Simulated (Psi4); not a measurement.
**BHLYP/aug-cc-pVDZ run of COF2 (carbonyl fluoride)**

What is the vertical singlet–triplet gap of COF2 (carbonyl fluoride) at BHLYP/aug-cc-pVDZ? 

The calculation is run with Psi4 1.11.

1 further run of the same task is left out (it didn't finish).

**The experiment to reproduce.**

From NIST CCCBDB, for the gas: dipole moment 0.95 D.

The runs below are set against these values where they give the same quantity.

## 1. The system as given

COF2 has 4 atoms, charge 0, and is taken as a singlet. SMILES: `O=C(F)F`. The coordinates come from a PBE0-D4/def2-TZVP relaxation.

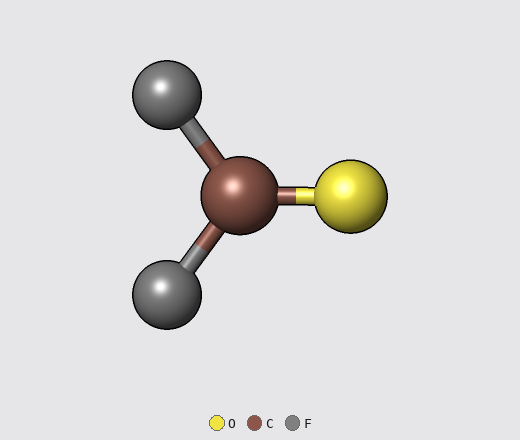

The structure, seen from a chosen angle (oxygen yellow, carbon brown, fluorine grey).

## 2. A single-point energy at BHLYP/aug-cc-pVDZ

The input, cf2o.inp:

```
memory 1600 mb

molecule {
  0 1
  O     -1.242660    -0.157400     0.153910
  C     -0.091830    -0.011630     0.011370
  F      0.845490    -0.826670     0.424670
  F      0.488990     0.995700    -0.589960
  symmetry c1
}

set basis aug-cc-pVDZ
set puream true
set e_convergence 1e-09
set d_convergence 1e-08
set scf_type pk
set dft_radial_points 99
set dft_spherical_points 590

energy_value, wavefunction = energy("bhhlyp", return_wfn=True)
oeprop(wavefunction, "LOWDIN_CHARGES", "QUADRUPOLE", "DIPOLE", title="BHHLYP")
```

Launch:

```
$ psi4 cf2o.inp cf2o.out -n 1
```

cf2o.out:

```text
[...]
  Running in c1 symmetry.
[...]
  Nuclear repulsion =  120.136422940772235
[...]
  Multiplicity = 1
[...]
  Nalpha       = 16
  Nbeta        = 16
[...]
    Number of basis functions: 92
[...]
   @RKS iter   1:  -312.78212225413426   -2.65689e-01   6.96675e-03 DIIS/ADIIS
[...]
   @RKS iter  11:  -312.92713413624034   -1.02318e-12   3.04394e-09 DIIS
[...]
    Orbital Energies [Eh]
    ---------------------
    Doubly Occupied:
       1A    -25.417665     2A    -25.417653     3A    -19.761178
       4A    -10.886934     5A     -1.524002     6A     -1.449273
       7A     -1.276663     8A     -0.817074     9A     -0.738798
      10A     -0.688130    11A     -0.665008    12A     -0.591758
      13A     -0.582371    14A     -0.571222    15A     -0.486742
      16A     -0.450820
[...]
  @RKS Final Energy:  -312.92713413624034
   => Energetics <=
    Nuclear Repulsion Energy =            120.1364229407722348
    One-Electron Energy =                -670.4921040419576457
    Two-Electron Energy =                 255.4714951052960998
    DFT Exchange-Correlation Energy =     -18.0429481403510970
    Empirical Dispersion Energy =           0.0000000000000000
    VV10 Nonlocal Energy =                  0.0000000000000000
    Total Energy =                       -312.9271341362403973
[...]
 Multipole Moments:
 ------------------------------------------------------------------------------------
     Multipole            Electronic (a.u.)      Nuclear  (a.u.)        Total (a.u.)
 ------------------------------------------------------------------------------------
 L = 1.  Multiply by 2.5417464519 to convert [e a0] to [Debye]
 Dipole X            :          1.5679419           -1.1401014            0.4278406
 Dipole Y            :          0.1986092           -0.1444089            0.0542003
 Dipole Z            :         -0.1942059            0.1412094           -0.0529965
 Magnitude           :                                                    0.4345041
 L = 2.  Multiply by 1.3450342976 to convert [e a0^2] to [Debye ang]
 Quadrupole XX       :        -92.0982992           74.7397707          -17.3585285
 Quadrupole XY       :          1.0791846           -1.2320205           -0.1528358
[...]
```

Run time: 8.1 s. Hardware: 1 thread of Intel Xeon 6975P-C (Granite Rapids), shared host; peak memory 0.94 GiB.

## 3. The triplet: energy and gradient at UBHLYP/aug-cc-pVDZ

The input, cf2o.xyz:

```xyz
4
CF2O
O     -1.242660    -0.157400     0.153910
C     -0.091830    -0.011630     0.011370
F      0.845490    -0.826670     0.424670
F      0.488990     0.995700    -0.589960
```

The input, run_ase.py:

```python
import numpy as np
from ase.calculators.psi4 import Psi4
from ase.io import read

atoms = read('cf2o.xyz')
calc = Psi4(atoms=atoms, method='bhhlyp', basis='aug-cc-pVDZ', memory='1600MB', num_threads=1, charge=0, multiplicity=3, label='cf2o', reference='uks')
calc.psi4.set_options({'puream': True, 'e_convergence': 1e-09, 'd_convergence': 1e-08, 'scf_type': 'pk', 'dft_radial_points': 99, 'dft_spherical_points': 590, 'maxiter': 100})
atoms.calc = calc

forces = atoms.get_forces()
print(f'energy: {atoms.get_potential_energy():.6f} eV')
print('forces / eV A^-1')
print(np.round(forces, 5))
```

Launch:

```
$ python run_ase.py
```

cf2o.dat:

```text
[...]
  Running in c1 symmetry.
[...]
  Nuclear repulsion =  120.136422940772235
[...]
  Multiplicity = 3
[...]
  Nalpha       = 17
  Nbeta        = 15
[...]
    Number of basis functions: 92
[...]
   @UKS iter   1:  -312.60661232427481   -9.01792e-02   3.98538e-03 ADIIS/DIIS
[...]
   @UKS iter  13:  -312.69136816375641   -3.06954e-12   7.46047e-09 DIIS
[...]
   @S^2 Observed:                2.008492095E+00
[...]
    Orbital Energies [Eh]
    ---------------------
    Alpha Occupied:
       1A    -25.387062     2A    -25.387054     3A    -19.859597
       4A    -10.774242     5A     -1.496814     6A     -1.419015
       7A     -1.363639     8A     -0.799619     9A     -0.737155
      10A     -0.703059    11A     -0.698772    12A     -0.590186
      13A     -0.584109    14A     -0.577044    15A     -0.568910
      16A     -0.535751    17A     -0.196269
    Alpha Virtual:
      18A      0.017067    19A      0.060512    20A      0.061422
      21A      0.062086    22A      0.154171    23A      0.158510
      24A      0.173389    25A      0.185962    26A      0.210793
[...]
  @UKS Final Energy:  -312.69136816375641
   => Energetics <=
    Nuclear Repulsion Energy =            120.1364229407722348
    One-Electron Energy =                -670.5753027323327160
    Two-Electron Energy =                 255.8216780395697469
    DFT Exchange-Correlation Energy =     -18.0741664117657272
    Empirical Dispersion Energy =           0.0000000000000000
    VV10 Nonlocal Energy =                  0.0000000000000000
    Total Energy =                       -312.6913681637564082
[...]
 Multipole Moments:
 ------------------------------------------------------------------------------------
     Multipole            Electronic (a.u.)      Nuclear  (a.u.)        Total (a.u.)
 ------------------------------------------------------------------------------------
 L = 1.  Multiply by 2.5417464519 to convert [e a0] to [Debye]
 Dipole X            :          0.8453231           -1.1401014           -0.2947782
 Dipole Y            :          0.1070781           -0.1444089           -0.0373308
 Dipole Z            :         -0.1047021            0.1412094            0.0365073
 Magnitude           :                                                    0.2993669
[...]
  -Total Gradient:
     Atom            X                  Y                   Z
    ------   -----------------  -----------------  -----------------
       1        0.275927877242     0.034950357788    -0.034176196274
       2       -0.289045014040    -0.036608721048     0.035799453781
       3        0.000229572738     0.033190242687    -0.018829186439
       4        0.012888310017    -0.031531792717     0.017205841089
[...]
```

On the terminal:

```text
energy: -8508.765526 eV
forces / eV A^-1
[[-1.418878e+01 -1.797220e+00  1.757410e+00]
 [ 1.486329e+01  1.882500e+00 -1.840880e+00]
 [-1.181000e-02 -1.706710e+00  9.682400e-01]
 [-6.627400e-01  1.621430e+00 -8.847600e-01]]
```

It took 18 s on 1 thread of Intel Xeon 6975P-C (Granite Rapids), shared host; peak memory 0.97 GiB.

## 4. Outcome

At BHLYP/aug-cc-pVDZ:

| quantity | value |
| --- | --- |
| singlet: total energy | -312.92713 Eh |
| singlet: dipole moment | 1.10 D |
| singlet: HOMO energy | -12.27 eV |
| singlet: LUMO energy | 0.40 eV |
| singlet: HOMO–LUMO gap | 12.67 eV |
| triplet: total energy | -312.69137 Eh |
| triplet: dipole moment | 0.76 D |
| triplet: HOMO energy (highest over α and β) | -5.34 eV |
| triplet: ⟨S²⟩ | 2.008 |
| triplet: largest force on an atom | 15.095 eV/Å |
| vertical energy of the triplet above the singlet | 6.416 eV |

At this shape the triplet lies 6.42 eV (619 kJ/mol) above the singlet. At BHLYP/aug-cc-pVDZ: Experiment gives 0.95 D for the dipole moment (NIST CCCBDB), so the computed value is 0.15 D (16 %) too high.
